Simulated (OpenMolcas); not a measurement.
# Pt²⁺ among point charges: CASSCF levels and susceptibility

Aim: the splitting of the states of Pt²⁺ in the field of 5 point charges, its lowest levels with spin-orbit coupling and its magnetic susceptibility.

Program: OpenMolcas 26.06. Level of theory: state-averaged CASSCF, spin-orbit coupling by RASSI with atomic mean-field integrals. These are calculated values, not measurements, unless marked.

1 further run of the same task is left out (it didn't finish).

## Step 1: What is computed

* Species: Pt²⁺ (platinum, Z = 78, 76 electrons)
* Basis: ANO-RCC-VDZP [7s6p4d2f], 59 functions
* Scalar Hamiltonian: DKH2, point nucleus
* Inactive shells: 1s 2s 2p 3s 3p 3d 4s 4p 4d 4f 5s 5p
* Active space: 8 electrons in 5 orbitals (5d)
* Some configurations of this space: 5d⁸
* Orbitals: optimised for each spin and parity, averaged over all roots

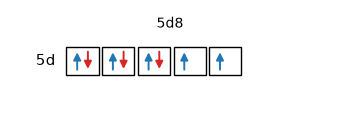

Occupation of the outer shells (arrows by Hund's rule).

The ion sits among 5 point charges of -2 e arranged as a trigonal bipyramid (D3h), 1.74 Å from the ion, with the axial distance 1.531 Å. The active orbitals were held to one l.

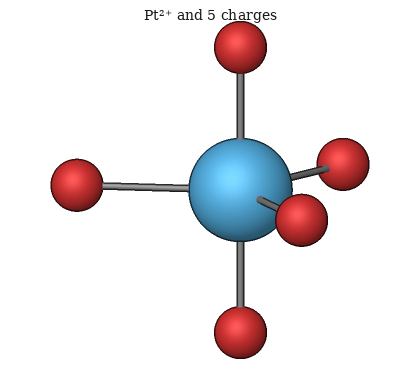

The ion and the point charges (red).

The work runs as a chain of OpenMolcas steps in one folder; each step below is one input file. Labels, J, g values, rates, χT and fits are worked out afterwards by a script from the matrices that RASSI stores.

## Step 2: One- and two-electron integrals

a.inp

```
&GATEWAY
Coord
1

Pt 0.0 0.0 0.0
Basis=ANO-RCC-VDZP
Group=NoSym
NoMove
AngMom=0.0 0.0 0.0
AMFI
XField
5 Angstrom 0
1.740000 0.000000 0.000000 -2.000000
-0.870000 1.506884 0.000000 -2.000000
-0.870000 -1.506884 0.000000 -2.000000
0.000000 0.000000 1.531200 -2.000000
0.000000 0.000000 -1.531200 -2.000000
&SEWARD
```

The run is started by

```
OMP_NUM_THREADS=1 MOLCAS_MEM=1689 MOLCAS_PROJECT=a pymolcas a.inp > a.log
```

Standard output:

```text
Basis set label: PT.ANO-RCC...7S6P4D2F.

      Electronic valence basis set:
      ------------------
      Associated Effective Charge  78.000000 au
      Associated Actual Charge     78.000000 au
      Nuclear Model: Point charge

      Shell  nPrim  nBasis  Cartesian Spherical Contaminant
         s      24       7        X
         p      21       6        X
         d      15       4                 X
         f      11       2                 X
                  Relativistic Douglas-Kroll-Hess integrals:
                    - DKH order of Hamiltonian: 2
                    - DKH order of Properties : 0
                  Atomic mean-field integrals
```

## Step 3: CASSCF: triplets, 10 roots

a.inp

```
&RASSCF
FileOrb=start.orb
Symmetry=1
Spin=3
nActEl=8 0 0
Inactive=34
Ras2=5
CIRoot=10 10 1
SDav=10
CIMx=300
Iter=120 100
PrWF=0.3
OrbListing=Nothing
MaxOrb=0
SupSym
1
20 10 11 12 13 14 19 20 21 22 23 35 36 37 38 39 48 49 50 51 52
>>> COPY $Project.JobIph JOB001
```

start.orb holds the contracted functions of the basis, ordered by shell, or the orbitals of the step before.

Standard output (excerpt; [...] marks lines left out):

```text
[...]
      Number of active orbitals                  5
[...]
      Spin quantum number                      1.0
[...]
      Active orbitals                            5
[...]
      Number of CSFs                            10
      Number of root(s) required                10
[...]
      Convergence after  9 iterations
[...]
      Natural orbitals and occupation numbers for root  1
      sym 1:   1.000000   2.000000   1.000000   2.000000   2.000000
      Natural orbitals and occupation numbers for root  2
      sym 1:   2.000000   2.000000   1.000000   2.000000   1.000000
      Natural orbitals and occupation numbers for root  3
      sym 1:   1.987326   1.987326   1.012674   1.012674   2.000000
::    RASSCF root number  1 Total energy: -18401.70291298
::    RASSCF root number  2 Total energy: -18401.70291296
::    RASSCF root number  3 Total energy: -18401.68511932
[...]
::    RASSCF root number  7 Total energy: -18401.53896088
::    RASSCF root number  8 Total energy: -18401.51291770
::    RASSCF root number  9 Total energy: -18401.51291770
::    RASSCF root number 10 Total energy: -18401.47628594
```

## Step 4: Reference wave functions, singlets, 15 roots

a.inp

```
&RASSCF
FileOrb=start.orb
Symmetry=1
Spin=1
nActEl=8 0 0
Inactive=34
Ras2=5
CIRoot=15 15 1
SDav=15
CIMx=300
Iter=120 100
PrWF=0.3
OrbListing=Nothing
MaxOrb=0
SupSym
1
20 10 11 12 13 14 19 20 21 22 23 35 36 37 38 39 48 49 50 51 52
>>> COPY $Project.JobIph JOB002
```

Standard output (excerpt; [...] marks lines left out):

```text
[...]
      Number of active orbitals                  5
[...]
      Spin quantum number                      0.0
[...]
      Active orbitals                            5
[...]
      Number of CSFs                            15
      Number of root(s) required                15
[...]
      Convergence after  7 iterations
[...]
      Natural orbitals and occupation numbers for root  1
      sym 1:   1.986832   1.996281   0.033774   1.996281   1.986832
      Natural orbitals and occupation numbers for root  2
      sym 1:   1.998297   1.001703   1.001703   1.998297   2.000000
      Natural orbitals and occupation numbers for root  3
      sym 1:   1.998297   2.000000   1.001703   1.001703   1.998297
::    RASSCF root number  1 Total energy: -18401.77937694
::    RASSCF root number  2 Total energy: -18401.64331093
::    RASSCF root number  3 Total energy: -18401.64331093
[...]
::    RASSCF root number 12 Total energy: -18401.46700497
::    RASSCF root number 13 Total energy: -18401.45419029
::    RASSCF root number 14 Total energy: -18401.45419029
::    RASSCF root number 15 Total energy: -18401.37488863
```

## Step 5: State interaction with spin-orbit coupling

a.inp

```
&RASSI
NrOfJobIphs=2 10 15
1 2 3 4 5 6 7 8 9 10
1 2 3 4 5 6 7 8 9 10 11 12 13 14 15
IphNames
JOB001
JOB002
EJob
SpinOrbit
DIPRint=1.0
SOCoupling=1000.0
Subsets=2
Property=9
'ANGMOM' 1 'ANGMOM' 2 'ANGMOM' 3 'MLTPL  1' 1 'MLTPL  1' 2 'MLTPL  1' 3
'AMFI' 1 'AMFI' 2 'AMFI' 3
SOProperty=3
'ANGMOM' 1 'ANGMOM' 2 'ANGMOM' 3
```

Standard output:

```text
SPIN-FREE ENERGIES:
  (Shifted by EMIN (a.u.) =     -18401.7793769410)

 SF State       Relative EMIN(au)   Rel lowest level(eV)    D:o, cm**(-1)      L_eff

    11             0.0000000000        0.0000000000              0.0000         3.1
     1             0.0764639625        2.0806904184          16781.9000         3.0
     2             0.0764639860        2.0806910573          16781.9051         3.0
     3             0.0942576253        2.5648806475          20687.1576         2.3
     4             0.0942576262        2.5648806729          20687.1578         2.3
    12             0.1360660077        3.7025446918          29863.0369         3.6
    13             0.1360660077        3.7025446918          29863.0369         3.6
    14             0.1383614390        3.7650065591          30366.8258         2.8
    15             0.1383614611        3.7650071596          30366.8307         2.8
     5             0.2333278537        6.3491743492          51209.5447         2.9
     6             0.2404160576        6.5420542019          52765.2256         3.0
     7             0.2404160576        6.5420542019          52765.2256         3.0
     8             0.2664592442        7.2507254116          58481.0444         2.1
     9             0.2664592459        7.2507254579          58481.0448         2.1
    16             0.2908568533        7.9146181784          63835.7007         3.4
    17             0.2908568533        7.9146181784          63835.7007         3.4
    18             0.2912679189        7.9258038428          63925.9191         2.5
    19             0.2912679196        7.9258038600          63925.9193         2.5
    20             0.2961210438        8.0578640978          64991.0569         3.0
    10             0.3030910007        8.2475262890          66520.7857         1.0
    21             0.3123719719        8.5000743786          68557.7234         4.0
    22             0.3123719719        8.5000743786          68557.7234         4.0
    23             0.3251866542        8.8487796488          71370.2210         4.0
    24             0.3251866542        8.8487796488          71370.2210         4.0
    25             0.4044883085       11.0066875959          88774.9224         0.7
     Dipole printing threshold changed to   1.00000000E+00

++ Dipole transition strengths (spin-free states):
   -----------------------------------------------
     for osc. strength at least  1.00000000E+00

  ( Max oscillator strength is only    1.3537082214478638E-035 )
--
Eigenvalues of complex Hamiltonian:
   -----------------------------------
  (Shifted by EMIN (a.u.) =     -18401.7793769410)

 SO State       Relative EMIN(au)   Rel lowest level(eV)    D:o, cm**(-1)     J-value

     1            -0.0110925814        0.0000000000              0.0000         3.0
     2             0.0534614031        1.7566034052          14167.9619         2.6
     3             0.0534614031        1.7566034052          14167.9619         2.6
     4             0.0601262634        1.9379634914          15630.7297         3.2
     5             0.0601262801        1.9379639465          15630.7334         3.2
     6             0.0719879878        2.2607374557          18234.0773         3.2
     7             0.0719879886        2.2607374787          18234.0775         3.2
     8             0.0855005841        2.6284339343          21199.7494         1.7
     9             0.0855005851        2.6284339613          21199.7496         1.7
    10             0.1031272514        3.1080799862          25068.3557         2.3
    11             0.1062219160        3.1922900991          25747.5561         2.8
    12             0.1078327155        3.2361221862          26101.0857         1.9
    13             0.1078327157        3.2361221916          26101.0857         1.9
    14             0.1381954403        4.0623340193          32764.9335         3.5
    15             0.1381954405        4.0623340244          32764.9336         3.5
    16             0.1422532542        4.1727527614          33655.5207         2.2
    17             0.1422532707        4.1727532095          33655.5244         2.2
    18             0.2088285361        5.9843584704          48267.1062         1.5
    19             0.2088285361        5.9843584704          48267.1062         1.5
    20             0.2208826380        6.3123672931          50912.6758         3.2
    21             0.2316093641        6.6042563798          53266.9200         3.1
    22             0.2316093653        6.6042564127          53266.9203         3.1
    23             0.2410776026        6.8619002749          55344.9582         1.6
    24             0.2410776026        6.8619002749          55344.9582         1.6
    25             0.2478990855        7.0475222820          56842.1006         2.3
    26             0.2478990860        7.0475222961          56842.1007         2.3
    27             0.2596196844        7.3664560250          59414.4747         2.0
    28             0.2596196876        7.3664561110          59414.4754         2.0
    29             0.2644499784        7.4978950200          60474.6017         2.0
    30             0.2644499805        7.4978950776          60474.6022         2.0
    31             0.2773670705        7.8493870031          63309.5758         2.1
    32             0.2790737143        7.8958271455          63684.1408         1.9
    33             0.2821668363        7.9799952853          64363.0026         1.8
    34             0.3026251847        8.5366953037          68853.0911         1.3
    35             0.3026251849        8.5366953101          68853.0911         1.3
    36             0.3036813131        8.5654340208          69084.8844         2.4
    37             0.3036813139        8.5654340447          69084.8846         2.4
    38             0.3149355468        8.8716773221          71554.9032         2.8
    39             0.3149355468        8.8716773221          71554.9032         2.8
    40             0.3184953338        8.9685440614          72336.1862         2.6
    41             0.3205612979        9.0247618096          72789.6129         2.0
Weights of the five most important spin-orbit-free states for each spin-orbit state.

 SO State  Total energy (au)           Spin-free states, spin, and weights
 -------------------------------------------------------------------------------------------------------
    1        -0.011093      11 0.0  0.9070    4 1.0  0.0456    3 1.0  0.0456    5 1.0  0.0009   10 1.0  0.0004
    2         0.053461       1 1.0  0.4921    2 1.0  0.4921    7 1.0  0.0089   22 0.0  0.0050    6 1.0  0.0013
    3         0.053461       1 1.0  0.4921    2 1.0  0.4921    6 1.0  0.0089   21 0.0  0.0050    7 1.0  0.0013
    4         0.060126       1 1.0  0.6909    3 1.0  0.1382    4 1.0  0.1382   15 0.0  0.0174   17 0.0  0.0043
    5         0.060126       2 1.0  0.6909    3 1.0  0.1382    4 1.0  0.1382   14 0.0  0.0174   16 0.0  0.0043
    6         0.071988       3 1.0  0.4637    2 1.0  0.2223    1 1.0  0.2223   12 0.0  0.0731    5 1.0  0.0141
    7         0.071988       4 1.0  0.4637    2 1.0  0.2223    1 1.0  0.2223   13 0.0  0.0731    5 1.0  0.0141
    8         0.085501       3 1.0  0.3190    4 1.0  0.3190    1 1.0  0.1966   15 0.0  0.1489   17 0.0  0.0087
    9         0.085501       3 1.0  0.3190    4 1.0  0.3190    2 1.0  0.1966   14 0.0  0.1489   16 0.0  0.0087
   10         0.103127       4 1.0  0.5000    3 1.0  0.5000    8 1.0  0.0000    9 1.0  0.0000    2 1.0  0.0000
   11         0.106222       4 1.0  0.4313    3 1.0  0.4313   11 0.0  0.0917    5 1.0  0.0379   20 0.0  0.0048
   12         0.107833       4 1.0  0.4944    2 1.0  0.2418    1 1.0  0.2418    5 1.0  0.0081   13 0.0  0.0060
```

These steps: 4.9 s of run time, 1 thread, shared host.

States without spin-orbit coupling:

```
  state  degeneracy  E (cm-1)  free-ion L (%)
    1A1           1         0          G (53)
     3E           2     16782         F (100)
     3E           2     20687          F (56)
     1E           2     29863          G (81)
     1E           2     30367          D (65)
    3A2           1     51210          F (98)
triplet           2     52765         F (100)
     3E           2     58481          P (56)
     1E           2     63836          G (65)
     1E           2     63926          D (81)
    1A1           1     64991          D (57)
    3A2           1     66521          P (98)
singlet           2     68558         G (100)
     1E           2     71370         G (100)
    1A1           1     88775          S (88)
```

With spin-orbit coupling:

```json
{"E (cm-1)": "0.0", "Degeneracy": "1", "Label": "A1", "2S+1": "1", "g": ""}
{"E (cm-1)": "14168", "Degeneracy": "2", "Label": "", "2S+1": "3", "g": "0.00 0.00 7.97"}
{"E (cm-1)": "15631", "Degeneracy": "2", "Label": "E", "2S+1": "3", "g": "0.00 0.00 4.56"}
{"E (cm-1)": "18234", "Degeneracy": "2", "Label": "E", "2S+1": "3", "g": "0.00 0.00 1.14"}
{"E (cm-1)": "21200", "Degeneracy": "2", "Label": "E", "2S+1": "3", "g": "0.00 0.00 5.29"}
{"E (cm-1)": "25068", "Degeneracy": "1", "Label": "A2", "2S+1": "3", "g": ""}
{"E (cm-1)": "25748", "Degeneracy": "1", "Label": "A1", "2S+1": "3", "g": ""}
{"E (cm-1)": "26101", "Degeneracy": "2", "Label": "E", "2S+1": "3", "g": "0.00 0.00 1.05"}
{"E (cm-1)": "32765", "Degeneracy": "2", "Label": "E", "2S+1": "1", "g": "0.00 0.00 1.92"}
{"E (cm-1)": "33656", "Degeneracy": "2", "Label": "E", "2S+1": "1", "g": "0.00 0.00 4.11"}
{"E (cm-1)": "48267", "Degeneracy": "2", "Label": "E", "2S+1": "3", "g": "0.00 0.00 9.95"}
{"E (cm-1)": "50913", "Degeneracy": "1", "Label": "A1", "2S+1": "3", "g": ""}
{"E (cm-1)": "53267", "Degeneracy": "2", "Label": "E", "2S+1": "3", "g": "0.00 0.00 3.41"}
{"E (cm-1)": "55345", "Degeneracy": "2", "Label": "", "2S+1": "3", "g": "0.00 0.00 6.02"}
{"E (cm-1)": "56842", "Degeneracy": "2", "Label": "E", "2S+1": "3", "g": "0.00 0.00 2.59"}
{"E (cm-1)": "59414", "Degeneracy": "2", "Label": "E", "2S+1": "3", "g": "0.00 0.00 5.93"}
{"E (cm-1)": "60475", "Degeneracy": "2", "Label": "E", "2S+1": "3", "g": "0.00 0.00 2.57"}
{"E (cm-1)": "63310", "Degeneracy": "1", "Label": "A2", "2S+1": "3", "g": ""}
{"E (cm-1)": "63684", "Degeneracy": "1", "Label": "A1", "2S+1": "3", "g": ""}
{"E (cm-1)": "64363", "Degeneracy": "1", "Label": "A1", "2S+1": "3", "g": ""}
{"E (cm-1)": "68853", "Degeneracy": "2", "Label": "E", "2S+1": "3", "g": "0.00 0.00 3.29"}
{"E (cm-1)": "69085", "Degeneracy": "2", "Label": "E", "2S+1": "1", "g": "0.00 0.00 3.55"}
{"E (cm-1)": "71555", "Degeneracy": "2", "Label": "", "2S+1": "1", "g": "0.00 0.00 6.01"}
{"E (cm-1)": "72336", "Degeneracy": "1", "Label": "A1", "2S+1": "1", "g": ""}
```

Labels of spin-orbit levels are those of the rotation subgroup (D3 for D3h). Principal g values are given for doublets only; a zero marks a field direction without first-order Zeeman splitting.

Powder χT (cm³ K/mol): 0.00 at 2 K, 0.00 at 5 K, 0.00 at 10 K, 0.00 at 20 K, 0.00 at 50 K, 0.01 at 100 K, 0.01 at 150 K, 0.02 at 200 K, 0.02 at 250 K, 0.02 at 300 K.

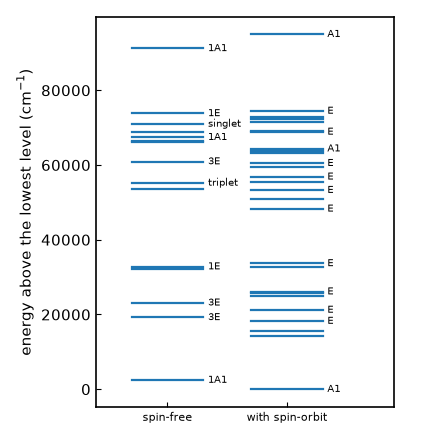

The states in the field without (left) and with (right) spin-orbit coupling.

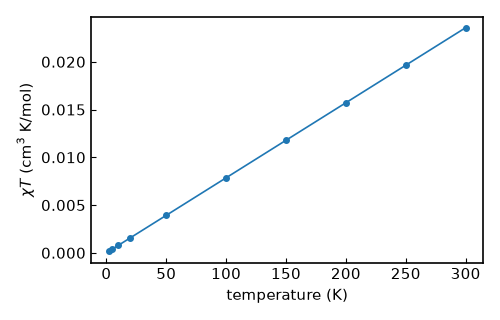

χT against temperature.

Orbitals of the lowest block (energies include the constant potential of the surroundings):

```
shell     space  energy (hartree)  mean occupation  ⟨r²⟩ (bohr²)
   1s  inactive        -2887.9408            2.000      0.000375
   2s  inactive         -511.3419            2.000       0.00612
   2p  inactive         -445.1081            6.000       0.00512
   3s  inactive         -120.8363            2.000        0.0398
   3p  inactive         -101.0879            6.000        0.0407
   3d  inactive          -78.5818           10.000        0.0340
   4s  inactive          -25.4746            2.000         0.195
   4p  inactive          -18.8461            6.000         0.220
   4d  inactive          -10.4185           10.000         0.253
   4f  inactive           -1.0583           14.000         0.318
   5s  inactive           -2.0850            2.000          1.05
   5p  inactive           -0.2325            6.000          1.38
   5d      RAS2                              8.000          3.17
```

## Step 6: Results

| quantity | value |
| --- | --- |
| method | CASSCF |
| spin-free ground state | 1A1, 1-fold in its orbital part |
| first state of the same spin within the active space | 1E at 29900 cm⁻¹ |
| lowest level | 1-fold A1 |
| next level | 14168.0 cm⁻¹ |
| χT at 300 K | 0.02 cm³ K/mol |
| effective moment at 300 K | 0.43 μB |

**Reading.** The spin-free ground state (1A1) comes to 53 % from free-ion G terms and has less than the highest spin computed. The field of point charges can differ much from that of real complexes. This is an electrostatic model: the charges have no orbitals.

The OpenMolcas run behind this took 4.9 s of wall time on one thread (processor not recorded).
